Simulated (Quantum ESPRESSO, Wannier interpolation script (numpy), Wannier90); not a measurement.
# Strain and the Hall conductivities of Ga2Pt, part 2 of 2

Aim: follow the Hall conductivities of Ga2Pt as the cell is strained.

Quantum ESPRESSO and Wannier90; PBE, plane waves, spinors with spin–orbit coupling; Wannier interpolation.

So far. Step 6 (Berry-phase sums): On the meshes from coarse to fine the spin Hall component z:xy at 300 K reads 580, 574 and 575 (hbar/e) S/cm. The last step changes it by under 1 %, so at the Fermi energy the sum has settled for this model. Step 7 (SCF on spinors, Quantum ESPRESSO): The run, held to time reversal, converged; its Fermi energy lies at 15.96 eV on this program's zero.

The database entry behind the starting cell differs from later determinations by our own check (0.1 to 0.3 % short, probably kX units), so it need not match the best structure at ambient conditions.

**9. Sums over the zone**

Level of this step: Wannier interpolation of PBE plane-wave DFT on spinors with spin-orbit coupling, PseudoDojo norm-conserving fully relativistic potentials; rigid bands, intrinsic parts (Wannier interpolation script (numpy)).

The same sums are made on Wannier90's model.

berry.in reads:

```
seed = w
model = wannier90
reduce_mesh = true
fermi_energy = 15.96005
temperature = 300
threads = 8
electrons = 16
meshes = 28 28 28  64 64 64  92 92 92
outer_window = 4.13 46.93
frozen_window = 4.13 18.96
l_leaves_out = 6  # p shells of the metals
broadening = 0.05
```

Run with:

```bash
$ python berry.py berry.in
```

The log of the run:

```text
Wannier interpolation of Berry-phase quantities

 bands 70, functions 34, k-points 64 (4 4 4), neighbours 8
 states in the outer window: 62 to 68; frozen: 14 to 20
 subspace: Omega_I = 32.4774 A^2 [...]; least singular value of the projections 1.98e-01; [...]; share on the trial orbitals 0.9382
 total spread 56.3997 A^2
   n      centre (A)                     spread (A^2)
   1    1.4476    1.4476    1.4476     1.5014
   2    1.4476    1.4476    1.4476     1.5014
   3    1.4476    1.4476    1.4476     1.7312
   4    1.4476    1.4476    1.4476     1.7312
   5    1.4476    1.4476    1.4476     1.7312
   6    1.4476    1.4476    1.4476     1.7312
[...]
sums are averaged over 96 operations of the point group (48 with time reversal)
 Fermi level of the model for 16 electrons at 300 K: 15.9995 eV (+39 meV from the typed one)
 model ready after 8 s

 anomalous Hall conductivity at the Fermi level (S/cm)
   mesh            T = 0: yz          zx          xy    |  T: yz          zx          xy       seconds   points summed
   28   28   28          0.0         0.0         0.0  |         0.0         0.0         0.0      16.7     21952
   64   64   64          0.0         0.0         0.0  |         0.0         0.0         0.0       8.1      9280
   92   92   92          0.0         0.0         0.0  |         0.0         0.0         0.0      18.2     23296
 mesh 28 28 28: spin Hall z:xy x:yz y:zx     578.7     578.7     578.7; orbital     277.1     277.1     277.1; Nernst   0.000   0.000   0.000
 mesh 64 64 64: spin Hall z:xy x:yz y:zx     572.1     572.1     572.1; orbital     277.4     277.4     277.4; Nernst   0.000   0.000   0.000
 mesh 92 92 92: spin Hall z:xy x:yz y:zx     572.2     572.2     572.2; orbital     277.5     277.5     277.5; Nernst   0.000   0.000   0.000
 largest part removed by the averaging on the shifted mesh 28 28 28 (noise of model and mesh): ahc 0, shc 5, ohc 1

 at the Fermi level, T = 300 K: states below 16.000, density of states 1.049 /eV a cell
[...]
plasma energies xx yy zz (eV):    8.260    8.260    8.260
[...]
spin Hall conductivity ((hbar/e) S/cm); rows current, columns field
   x         0.0        0.0        0.0
             0.0        0.0      572.2
             0.0     -572.2        0.0
   y         0.0        0.0     -572.2
             0.0        0.0        0.0
           572.2        0.0        0.0
   z         0.0      572.2        0.0
          -572.2        0.0        0.0
             0.0        0.0        0.0
 orbital (atom-centred) Hall conductivity ((hbar/e) S/cm); rows current, columns field
   x         0.0        0.0        0.0
             0.0        0.0      277.5
             0.0     -277.5        0.0
   y         0.0        0.0     -277.5
             0.0        0.0        0.0
           277.5        0.0        0.0
   z         0.0      277.5        0.0
          -277.5        0.0        0.0
             0.0        0.0        0.0
[...]
done after 51 s
```

The job ended after 52 s (8 threads of Arm Neoverse V1, shared host; peak memory 0.39 GiB; 6.3 min of CPU time).

Counting electrons on the dense mesh moves the Fermi energy by +39 meV from the typed one; the mesh and smearing of the self-consistent run and the miss of the model all enter. All sums of the script use the moved value.

The model follows the run's bands within 1.5 eV of the Fermi energy to 14 meV r.m.s. and 49 meV at worst, inside the 50 and 400 meV that were set as limits.

On the meshes from coarse to fine the spin Hall component z:xy at 300 K reads 579, 572 and 572 (hbar/e) S/cm. The last step changes it by under 1 %, so at the Fermi energy the sum has settled for this model.

**10. The other members**

The remaining members follow the same steps, on meshes that follow the cell. Their meshes and the values on the three meshes of the zone sum are listed; a run whose values don't stand shows the reason.

```
                 run  SCF mesh  Wannier mesh  finest sum  spin Hall value on the three meshes
volume strain -0.020     6×6×6         4×4×4    92×92×92                        570, 563, 562
volume strain +0.040     6×6×6         4×4×4    92×92×92                        592, 589, 591
volume strain +0.080     6×6×6         4×4×4    88×88×88                        606, 608, 609
```

**11. Trends**

```
                 run  spin Hall conductivity ((hbar/e) S/cm)  miss along the path near the Fermi energy, r.m.s. (eV)
          unstrained                                     575                                                  0.0136
volume strain -0.060                                     572                                                  0.0139
volume strain -0.020                                     562                                                  0.0161
volume strain +0.040                                     591                                                  0.0116
volume strain +0.080                                     609                                                  0.0116
```

The runs together, line z:xy. Spin Hall conductivity, z:xy against shift of the Fermi energy, zero at the neutral filling; values in (hbar/e) S/cm:

```
shift of the Fermi energy (eV)  unstrained  volume strain -0.060  volume strain -0.020  volume strain +0.040  volume strain +0.080
                          -1.5         570                   563                   574                   567                   586
                          -1.0         518                   535                   523                   506                   495
                          -0.5         509                   536                   510                   499                   488
                           0.0         575                   572                   562                   591                   609
                           0.5         726                   632                   684                   734                   683
                           1.0         577                   618                   618                   478                   506
                           1.5         261                   202                   264                   289                   327
```

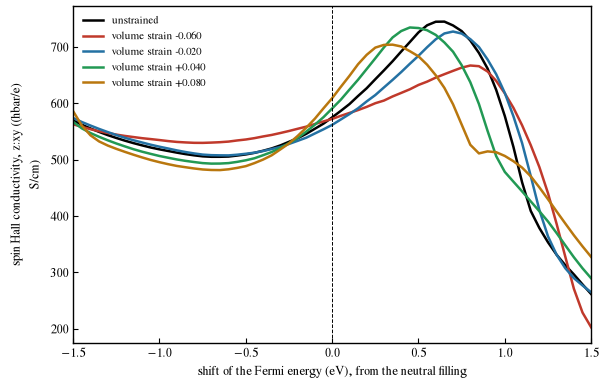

Spin Hall conductivity, z:xy, plotted against shift of the Fermi energy.

The three components z:xy, x:yz and y:zx, in (ħ/e) S/cm:

```
                 run  z:xy  x:yz  y:zx
          unstrained   575   575   575
volume strain -0.060   572   572   572
volume strain -0.020   562   562   562
volume strain +0.040   591   591   591
volume strain +0.080   609   609   609
```

**12. A law for the trend**

If no state crosses the Fermi energy abruptly, the value should move smoothly with the strain ε, and a parabola σ = c0 + c1 ε + c2 ε² should hold the slope and its change. Runs flagged as in doubt, or whose last mesh step exceeds 10 %, are not used. The run “volume strain +0.040” is left out of the fit.

```
     ε  computed ((hbar/e) S/cm)  fit  residual
-0.060                       572  571         1
-0.020                       562  568        -6
 0.000                       575  570         5
 0.080                       609  609         0
```

Least squares gives c0 = 570.3, c1 = 206.1 and c2 = 3530 (hbar/e) S/cm, with an r.m.s. residual of 3.7. At ε = 0.040 the fit gives (570.3) + (206.1) × (0.040) + (3530) × (0.040)² = 584, and the run left out has 591.

**13. What came out**

| Item | Value |
| --- | --- |
| spin Hall conductivity z:xy, unstrained | 575 (hbar/e) S/cm |
| spin Hall conductivity z:xy, volume strain -0.060 | 572 (hbar/e) S/cm |
| spin Hall conductivity z:xy, volume strain -0.020 | 562 (hbar/e) S/cm |
| spin Hall conductivity z:xy, volume strain +0.040 | 591 (hbar/e) S/cm |
| spin Hall conductivity z:xy, volume strain +0.080 | 609 (hbar/e) S/cm |

**Reading.** The three components, equal by symmetry, span 562 to 609 (ħ/e) S/cm over the 5 runs whose values stand. Atoms moved with the cell and were not relaxed. The residuals aren't small against the spread, which can be noise of the meshes and models or real steps; the runs don't tell which. The fit misses the run left out by 7 (hbar/e) S/cm, against a spread of 47 over the series. All runs share the errors of the recipe, which such a test can't show. Only the intrinsic part is computed; wherever there are carriers, scattering adds side-jump and skew parts of either sign.

[Logs and program files are shortened in this print: banners, set-up blocks, solver, clock and traceback lines can be left out without a mark of their own.]

[Logs are printed without paths, hosts, clocks, repeated set-up lines and the standing remarks that a program may print on its own settings, such as how far it seeks lower states.]

[Hosts, paths, dates, database ids (printed as entryN), source tags and the programs' standing remarks are cut or masked in the printed files.]

[Where a cell is said to come from a database of computed structures, the database is the Materials Project.]

[Lattice constants of own cells that a recipe calls measured were typed without a cited source.]

[This study's Quantum ESPRESSO runs used version 7.5.]
